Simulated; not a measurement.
## HfBrCl₃: molecular dynamics

HfBrCl₃, computed with RKS PBE-d3bj/def2-SVP.

The geometry comes from this level: PBE0-D4/def2-TZVP.

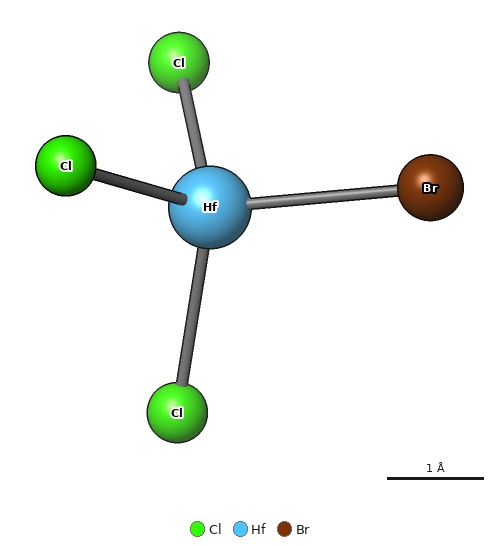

*The structure as given in the input (ball-and-stick view, seen at a tilt). Sticks mark near contacts.*

Bond lengths as drawn: Br–Hf 2.47 Å and Cl–Hf 2.32 Å.

Key numbers:

```tsv
quantity	value
outcome	finished
mean temperature over the second half	402 K
trajectory	30 steps, 60 fs
ensemble	nvt_nose_hoover
temperature in the input	700 K
time step	2 fs
potential energy (last step)	−108884.2584 eV
mean-field energy (last step)	−108884.0599 eV
dispersion energy (last step)	−0.1985 eV
SCF solution under orbital rotations (last step)	stable
largest force (length of the vector) (last step)	1.464 eV/Å
dipole moment (last step)	0.61 D
hardware	4 threads of Arm Neoverse V1, 23 GiB of memory available, shared host
wall time	59 s (CPU time 3.7 min)
peak memory	0.44 GiB
```

Remarks:

So short a trajectory is not equilibrated. The mean temperature stays far from the 700 K of the thermostat over the second half: the run isn't equilibrated.

Input:
```yaml
crystal:
  periodic: [false, false, false]
  atoms:
    - {symbol: Cl, position_ang: [-0.803388, -0.141168, 2.167011]}
    - {symbol: Hf, position_ang: [0.006269, -0.041774, -0.000901]}
    - {symbol: Cl, position_ang: [2.026911, -1.168195, -0.117026]}
    - {symbol: Cl, position_ang: [-1.513735, -1.042905, -1.433598]}
    - {symbol: Br, position_ang: [0.333841, 2.320442, -0.656985]}
basis:
  gaussian: {orbitals: def2-SVP}
hamiltonian: {xc: {name: PBE}, dispersion: d3bj}
md: {timestep: 2 fs, n_steps: 30, ensemble: nvt_nose_hoover, temperature: 700, initial_velocities: maxwell_boltzmann, seed: 892}
```

Command:
```bash
dft run in.yaml --threads 4 --pin off --events-out ev --progress --plain --max-ram 10444MiB
```

The program's output:
```
Functional definition: PBE
  name "PBE"
  cite "Perdew, Burke & Ernzerhof, Phys. Rev. Lett. 77, 3865 (1996) doi:10.1103/PhysRevLett.77.3865"
  parent pbe
  parameter kappa = 0.804
  parameter beta = 0.06672455060314922
  exchange = pbe_x(kappa = kappa, mu = beta*pi^2/3)
  correlation = pbe_c(beta = beta)
1244 factors; their error is unknown
mean field evaluation 1: about -108883.6186 eV, gradient 1.8e1 eV
mean field evaluation 2: about -108883.0947 eV, gradient 2.3e1 eV
mean field evaluation 4: about -108884.3576 eV, gradient 2.0e0 eV
mean field evaluation 8: about -108884.3707 eV, gradient 1.5e-2 eV
mean field evaluation 16: about -108884.2350 eV, gradient 7.2e-5 eV
mean field -108884.23498042 eV, -4001.4218311450 hartree, gradient 7.2e-5 eV, S^2 0.000000; 0 other end points of the search recorded, 0 dependent functions left out
the calculation of the forces begins
reference -108884.23505244 eV, -4001.4218337917 hartree; 49, 49 occupied and 69, 69 virtual orbitals, 1244 factors
md step     0: t =     0.00 fs  T =   700.0 K  F+E_penalty+E_count = -108884.43659561 eV  E_kin = 0.271446 eV  conserved = -108884.16514961 eV  (26 SCF iters)
these checks for a lower state are left out or cut short: starts, cluster_reference, orbital_swaps, neighbouring_geometries, increment
1244 factors; their error is unknown
mean field -108884.23581158 eV, -4001.4218616897 hartree, gradient 2.3e-5 eV, S^2 0.000000; 0 other end points of the search recorded, 0 dependent functions left out
the calculation of the forces begins
reference -108884.23588361 eV, -4001.4218643368 hartree; 49, 49 occupied and 69, 69 virtual orbitals, 1244 factors
md step     1: t =     2.00 fs  T =   701.4 K  F+E_penalty+E_count = -108884.43713193 eV  E_kin = 0.271979 eV  conserved = -108884.16515309 eV  (29 SCF iters)
[... from here on the SCF iterations and repeated set-up lines of each step are left out, up to the last step ...]
md step     2: t =     4.00 fs  T =   693.3 K  F+E_penalty+E_count = -108884.43398962 eV  E_kin = 0.268854 eV  conserved = -108884.16513502 eV  (29 SCF iters)
md step     3: t =     6.00 fs  T =   676.6 K  F+E_penalty+E_count = -108884.42746745 eV  E_kin = 0.262371 eV  conserved = -108884.16509817 eV  (29 SCF iters)
md step     4: t =     8.00 fs  T =   652.7 K  F+E_penalty+E_count = -108884.41815769 eV  E_kin = 0.253122 eV  conserved = -108884.16504661 eV  (30 SCF iters)
md step     5: t =    10.00 fs  T =   623.9 K  F+E_penalty+E_count = -108884.40687677 eV  E_kin = 0.241924 eV  conserved = -108884.16498688 eV  (30 SCF iters)
md step     6: t =    12.00 fs  T =   592.4 K  F+E_penalty+E_count = -108884.39456673 eV  E_kin = 0.229716 eV  conserved = -108884.16492621 eV  (30 SCF iters)
md step     7: t =    14.00 fs  T =   560.8 K  F+E_penalty+E_count = -108884.38218426 eV  E_kin = 0.217456 eV  conserved = -108884.16487156 eV  (30 SCF iters)
md step     8: t =    16.00 fs  T =   531.2 K  F+E_penalty+E_count = -108884.37059205 eV  E_kin = 0.206004 eV  conserved = -108884.16482850 eV  (30 SCF iters)
md step     9: t =    18.00 fs  T =   505.5 K  F+E_penalty+E_count = -108884.36046954 eV  E_kin = 0.196041 eV  conserved = -108884.16480136 eV  (30 SCF iters)
md step    10: t =    20.00 fs  T =   484.8 K  F+E_penalty+E_count = -108884.35225228 eV  E_kin = 0.188003 eV  conserved = -108884.16479056 eV  (30 SCF iters)
md step    11: t =    22.00 fs  T =   469.5 K  F+E_penalty+E_count = -108884.34611482 eV  E_kin = 0.182070 eV  conserved = -108884.16479538 eV  (30 SCF iters)
md step    12: t =    24.00 fs  T =   459.5 K  F+E_penalty+E_count = -108884.34198612 eV  E_kin = 0.178176 eV  conserved = -108884.16481248 eV  (30 SCF iters)
md step    13: t =    26.00 fs  T =   454.0 K  F+E_penalty+E_count = -108884.33959719 eV  E_kin = 0.176059 eV  conserved = -108884.16483766 eV  (31 SCF iters)
md step    14: t =    28.00 fs  T =   452.1 K  F+E_penalty+E_count = -108884.33854420 eV  E_kin = 0.175323 eV  conserved = -108884.16486667 eV  (31 SCF iters)
md step    15: t =    30.00 fs  T =   452.6 K  F+E_penalty+E_count = -108884.33835494 eV  E_kin = 0.175502 eV  conserved = -108884.16489576 eV  (31 SCF iters)
md step    16: t =    32.00 fs  T =   454.2 K  F+E_penalty+E_count = -108884.33854773 eV  E_kin = 0.176119 eV  conserved = -108884.16492193 eV  (31 SCF iters)
md step    17: t =    34.00 fs  T =   455.8 K  F+E_penalty+E_count = -108884.33867736 eV  E_kin = 0.176732 eV  conserved = -108884.16494368 eV  (48 SCF iters)
md step    18: t =    36.00 fs  T =   456.3 K  F+E_penalty+E_count = -108884.33836346 eV  E_kin = 0.176961 eV  conserved = -108884.16496031 eV  (31 SCF iters)
md step    19: t =    38.00 fs  T =   455.2 K  F+E_penalty+E_count = -108884.33730406 eV  E_kin = 0.176502 eV  conserved = -108884.16497182 eV  (31 SCF iters)
md step    20: t =    40.00 fs  T =   451.6 K  F+E_penalty+E_count = -108884.33527611 eV  E_kin = 0.175131 eV  conserved = -108884.16497866 eV  (31 SCF iters)
md step    21: t =    42.00 fs  T =   445.3 K  F+E_penalty+E_count = -108884.33212850 eV  E_kin = 0.172691 eV  conserved = -108884.16498198 eV  (31 SCF iters)
md step    22: t =    44.00 fs  T =   436.0 K  F+E_penalty+E_count = -108884.32777202 eV  E_kin = 0.169089 eV  conserved = -108884.16498259 eV  (31 SCF iters)
md step    23: t =    46.00 fs  T =   423.7 K  F+E_penalty+E_count = -108884.32217189 eV  E_kin = 0.164285 eV  conserved = -108884.16497993 eV  (31 SCF iters)
md step    24: t =    48.00 fs  T =   408.2 K  F+E_penalty+E_count = -108884.31534897 eV  E_kin = 0.158295 eV  conserved = -108884.16497401 eV  (31 SCF iters)
md step    25: t =    50.00 fs  T =   389.9 K  F+E_penalty+E_count = -108884.30738294 eV  E_kin = 0.151192 eV  conserved = -108884.16496401 eV  (31 SCF iters)
md step    26: t =    52.00 fs  T =   369.1 K  F+E_penalty+E_count = -108884.29842180 eV  E_kin = 0.143117 eV  conserved = -108884.16494965 eV  (31 SCF iters)
md step    27: t =    54.00 fs  T =   346.3 K  F+E_penalty+E_count = -108884.28868933 eV  E_kin = 0.134287 eV  conserved = -108884.16493011 eV  (31 SCF iters)
md step    28: t =    56.00 fs  T =   322.4 K  F+E_penalty+E_count = -108884.27849215 eV  E_kin = 0.125003 eV  conserved = -108884.16490539 eV  (31 SCF iters)
md step    29: t =    58.00 fs  T =   298.2 K  F+E_penalty+E_count = -108884.26821870 eV  E_kin = 0.115644 eV  conserved = -108884.16487641 eV  (31 SCF iters)
these checks for a lower state are left out or cut short: starts, cluster_reference, orbital_swaps, neighbouring_geometries, increment
1244 factors; their error is unknown
mean field -108884.05984581 eV, -4001.4153950671 hartree, gradient 8.5e-6 eV, S^2 0.000000; 0 other end points of the search recorded, 0 dependent functions left out
the calculation of the forces begins
reference -108884.05991709 eV, -4001.4153976866 hartree; 49, 49 occupied and 69, 69 virtual orbitals, 1244 factors
1244 factors; their error is unknown
mean field evaluation 256: about -108884.0598 eV, gradient 5.0e-4 eV
mean field -108884.05984581 eV, -4001.4153950671 hartree, gradient 7.7e-6 eV, S^2 0.000000; 1 other end points of the search recorded, 0 dependent functions left out
the calculation of the forces begins
reference -108884.05991709 eV, -4001.4153976866 hartree; 49, 49 occupied and 69, 69 virtual orbitals, 1244 factors
md step    30: t =    60.00 fs  T =   275.1 K  F+E_penalty+E_count = -108884.25832717 eV  E_kin = 0.106663 eV  conserved = -108884.16484454 eV  (48 SCF iters)
```

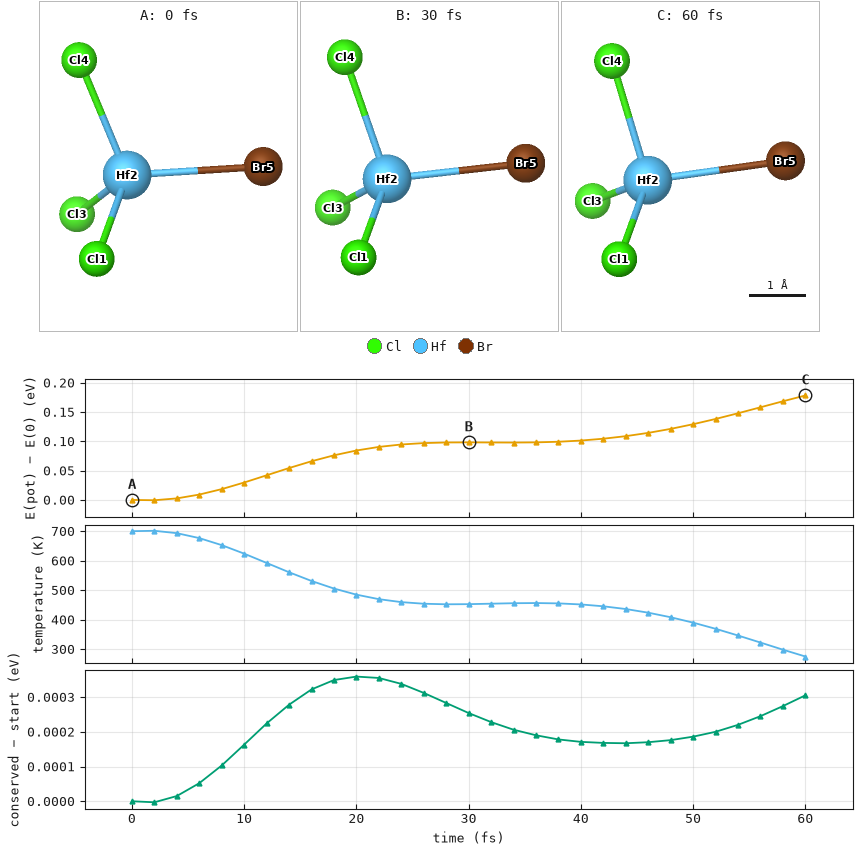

*Frames of the molecular dynamics (ball-and-stick, seen at a tilt) above the curves, on which the letters mark them.*

The trajectory kept here has 31 frames over 60 fs. The temperature starts at 700 K, ranges from 275 to 701 K and averages 402 K over the second half. The potential energy ends 0.178 eV above its first value. The conserved quantity stays within 0.00036 eV. After an unweighted best fit of the last frame on the first, the root-mean-square displacement is 0.19 Å.

```
Total energy: -108884.25839845 eV, -4001.4226917420 hartree
Atom 0 at    -1.003796    -0.089815     2.264789 Å, force     0.640300    -0.077363    -1.033564 eV/Å
Atom 1 at     0.071252    -0.056639     0.072660 Å, force    -0.807463     0.868411     0.858525 eV/Å
Atom 2 at     1.978311    -1.310901    -0.327743 Å, force     0.403124    -0.116259     0.142532 eV/Å
Atom 3 at    -1.372512    -0.879374    -1.508473 Å, force    -0.407875    -0.290624    -0.223388 eV/Å
Atom 4 at     0.236504     2.321624    -0.737977 Å, force     0.171914    -0.384165     0.255895 eV/Å
Dipole moment:     0.119863    -0.041229    -0.009541 e Å
```

Trajectory as extended XYZ (Å, eV, eV/Å), 18 of the 31 frames kept, from step=0 to step=30:
```
5
Properties=species:S:1:pos:R:3:forces:R:3 step=0 time_fs=0.0 energy=-108884.43660 temperature=700.0
Cl   -0.8034   -0.1412    2.1670   -0.1277  -0.0071   0.3428
Hf    0.0063   -0.0418   -0.0009    0.0182   0.1291  -0.0365
Cl    2.0269   -1.1682   -0.1170    0.3233  -0.1705  -0.0206
Cl   -1.5137   -1.0429   -1.4336   -0.2413  -0.1505  -0.2305
Br    0.3338    2.3204   -0.6570    0.0276   0.1990  -0.0552
5
Properties=species:S:1:pos:R:3:forces:R:3 step=2 time_fs=4.0 energy=-108884.43399 temperature=693.3
Cl   -0.8115   -0.1363    2.1561   -0.2337  -0.0259   0.6435
Hf    0.0081   -0.0425    0.0114    0.2495   0.0462  -0.5924
Cl    2.0363   -1.1869   -0.1366    0.0859  -0.0296   0.0265
Cl   -1.5095   -1.0356   -1.4478   -0.1184  -0.0635  -0.0794
Br    0.3272    2.3249   -0.6648    0.0167   0.0728   0.0018
5
Properties=species:S:1:pos:R:3:forces:R:3 step=4 time_fs=8.0 energy=-108884.41816 temperature=652.7
Cl   -0.8205   -0.1315    2.1480   -0.3276  -0.0411   0.8983
Hf    0.0102   -0.0431    0.0233    0.4571  -0.0383  -1.1111
Cl    2.0462   -1.2057   -0.1560   -0.1427   0.1088   0.0778
Cl   -1.5057   -1.0286   -1.4623    0.0061   0.0225   0.0759
Br    0.3206    2.3294   -0.6726    0.0070  -0.0519   0.0592
5
Properties=species:S:1:pos:R:3:forces:R:3 step=5 time_fs=10.0 energy=-108884.40688 temperature=623.9
Cl   -0.8256   -0.1292    2.1454   -0.3646  -0.0471   0.9957
Hf    0.0114   -0.0434    0.0289    0.5443  -0.0771  -1.3377
Cl    2.0509   -1.2150   -0.1656   -0.2481   0.1739   0.1038
Cl   -1.5039   -1.0250   -1.4695    0.0655   0.0627   0.1510
Br    0.3172    2.3317   -0.6764    0.0030  -0.1123   0.0872
5
Properties=species:S:1:pos:R:3:forces:R:3 step=7 time_fs=14.0 energy=-108884.38218 temperature=560.8
Cl   -0.8369   -0.1247    2.1434   -0.4083  -0.0552   1.1084
Hf    0.0141   -0.0441    0.0391    0.6717  -0.1426  -1.6926
Cl    2.0594   -1.2329   -0.1844   -0.4337   0.2912   0.1544
Cl   -1.4999   -1.0177   -1.4833    0.1732   0.1336   0.2893
Br    0.3106    2.3360   -0.6840   -0.0029  -0.2270   0.1404
5
Properties=species:S:1:pos:R:3:forces:R:3 step=9 time_fs=18.0 energy=-108884.36047 temperature=505.5
Cl   -0.8500   -0.1205    2.1463   -0.4022  -0.0583   1.0947
Hf    0.0174   -0.0450    0.0480    0.7252  -0.1865  -1.8879
Cl    2.0661   -1.2495   -0.2025   -0.5788   0.3873   0.2002
Cl   -1.4951   -1.0098   -1.4958    0.2610   0.1887   0.4050
Br    0.3040    2.3399   -0.6914   -0.0051  -0.3312   0.1881
5
Properties=species:S:1:pos:R:3:forces:R:3 step=11 time_fs=22.0 energy=-108884.34611 temperature=469.5
Cl   -0.8649   -0.1165    2.1538   -0.3430  -0.0575   0.9549
Hf    0.0213   -0.0460    0.0552    0.7014  -0.2049  -1.9142
Cl    2.0703   -1.2645   -0.2198   -0.6798   0.4592   0.2385
Cl   -1.4893   -1.0011   -1.5066    0.3247   0.2255   0.4919
Br    0.2974    2.3431   -0.6983   -0.0033  -0.4224   0.2289
5
Properties=species:S:1:pos:R:3:forces:R:3 step=12 time_fs=24.0 energy=-108884.34199 temperature=459.5
Cl   -0.8729   -0.1146    2.1592   -0.2952  -0.0561   0.8445
Hf    0.0235   -0.0466    0.0581    0.6627  -0.2038  -1.8688
Cl    2.0713   -1.2713   -0.2281   -0.7133   0.4856   0.2544
Cl   -1.4858   -0.9964   -1.5113    0.3466   0.2367   0.5235
Br    0.2940    2.3444   -0.7016   -0.0008  -0.4624   0.2465
5
Properties=species:S:1:pos:R:3:forces:R:3 step=14 time_fs=28.0 energy=-108884.33854 temperature=452.1
Cl   -0.8898   -0.1110    2.1726   -0.1718  -0.0526   0.5656
Hf    0.0283   -0.0478    0.0629    0.5413  -0.1796  -1.6816
Cl    2.0709   -1.2832   -0.2439   -0.7462   0.5188   0.2790
Cl   -1.4778   -0.9862   -1.5188    0.3695   0.2439   0.5613
Br    0.2874    2.3464   -0.7079    0.0072  -0.5305   0.2757
5
Properties=species:S:1:pos:R:3:forces:R:3 step=16 time_fs=32.0 energy=-108884.33855 temperature=454.2
Cl   -0.9075   -0.1076    2.1885   -0.0253  -0.0497   0.2447
Hf    0.0336   -0.0492    0.0662    0.3767  -0.1253  -1.3995
Cl    2.0674   -1.2929   -0.2584   -0.7337   0.5250   0.2935
Cl   -1.4681   -0.9749   -1.5239    0.3631   0.2311   0.5644
Br    0.2807    2.3474   -0.7137    0.0192  -0.5812   0.2969
5
Properties=species:S:1:pos:R:3:forces:R:3 step=18 time_fs=36.0 energy=-108884.33836 temperature=456.3
Cl   -0.9254   -0.1044    2.2055    0.1272  -0.0485  -0.0787
Hf    0.0393   -0.0508    0.0684    0.1881  -0.0403  -1.0619
Cl    2.0606   -1.3004   -0.2717   -0.6763   0.5037   0.2977
Cl   -1.4568   -0.9625   -1.5265    0.3263   0.1984   0.5324
Br    0.2741    2.3472   -0.7189    0.0347  -0.6132   0.3105
5
Properties=species:S:1:pos:R:3:forces:R:3 step=19 time_fs=38.0 energy=-108884.33730 temperature=455.2
Cl   -0.9342   -0.1028    2.2140    0.2009  -0.0488  -0.2312
Hf    0.0421   -0.0516    0.0691    0.0900   0.0135  -0.8825
Cl    2.0560   -1.3033   -0.2779   -0.6310   0.4825   0.2959
Cl   -1.4506   -0.9560   -1.5270    0.2964   0.1748   0.5033
Br    0.2708    2.3467   -0.7213    0.0437  -0.6220   0.3145
5
Properties=species:S:1:pos:R:3:forces:R:3 step=21 time_fs=42.0 energy=-108884.33213 temperature=445.3
Cl   -0.9511   -0.0999    2.2301    0.3364  -0.0511  -0.5040
Hf    0.0480   -0.0531    0.0699   -0.1056   0.1423  -0.5179
Cl    2.0450   -1.3076   -0.2894   -0.5083   0.4193   0.2848
Cl   -1.4372   -0.9424   -1.5263    0.2140   0.1140   0.4199
Br    0.2642    2.3447   -0.7256    0.0636  -0.6245   0.3173
5
Properties=species:S:1:pos:R:3:forces:R:3 step=23 time_fs=46.0 energy=-108884.32217 temperature=423.7
Cl   -0.9666   -0.0972    2.2441    0.4503  -0.0555  -0.7237
Hf    0.0538   -0.0546    0.0704   -0.2936   0.2955  -0.1594
Cl    2.0316   -1.3101   -0.2996   -0.3457   0.3295   0.2640
Cl   -1.4229   -0.9282   -1.5238    0.1033   0.0369   0.3055
Br    0.2578    2.3416   -0.7294    0.0857  -0.6065   0.3135
5
Properties=species:S:1:pos:R:3:forces:R:3 step=25 time_fs=50.0 energy=-108884.30738 temperature=389.9
Cl   -0.9802   -0.0948    2.2550    0.5386  -0.0612  -0.8850
Hf    0.0593   -0.0557    0.0707   -0.4678   0.4654   0.1806
Cl    2.0167   -1.3111   -0.3088   -0.1494   0.2164   0.2349
Cl   -1.4080   -0.9138   -1.5199   -0.0310  -0.0526   0.1659
Br    0.2515    2.3372   -0.7325    0.1096  -0.5680   0.3036
5
Properties=species:S:1:pos:R:3:forces:R:3 step=26 time_fs=52.0 energy=-108884.29842 temperature=369.1
Cl   -0.9862   -0.0937    2.2591    0.5727  -0.0645  -0.9434
Hf    0.0619   -0.0562    0.0709   -0.5482   0.5529   0.3398
Cl    2.0089   -1.3113   -0.3130   -0.0419   0.1530   0.2177
Cl   -1.4006   -0.9067   -1.5177   -0.1046  -0.1004   0.0894
Br    0.2484    2.3346   -0.7339    0.1219  -0.5410   0.2966
5
Properties=species:S:1:pos:R:3:forces:R:3 step=28 time_fs=56.0 energy=-108884.27849 temperature=322.4
Cl   -0.9963   -0.0916    2.2641    0.6203  -0.0711  -1.0168
Hf    0.0669   -0.0567    0.0715   -0.6919   0.7227   0.6274
Cl    1.9933   -1.3111   -0.3207    0.1825   0.0184   0.1804
Cl   -1.3860   -0.8926   -1.5129   -0.2579  -0.1978  -0.0695
Br    0.2423    2.3286   -0.7362    0.1470  -0.4722   0.2785
5
Properties=species:S:1:pos:R:3:forces:R:3 step=30 time_fs=60.0 energy=-108884.25833 temperature=275.1
Cl   -1.0038   -0.0898    2.2648    0.6403  -0.0774  -1.0336
Hf    0.0713   -0.0566    0.0727   -0.8075   0.8684   0.8585
Cl    1.9783   -1.3109   -0.3277    0.4031  -0.1163   0.1425
Cl   -1.3725   -0.8794   -1.5085   -0.4079  -0.2906  -0.2234
Br    0.2365    2.3216   -0.7380    0.1719  -0.3842   0.2559
```
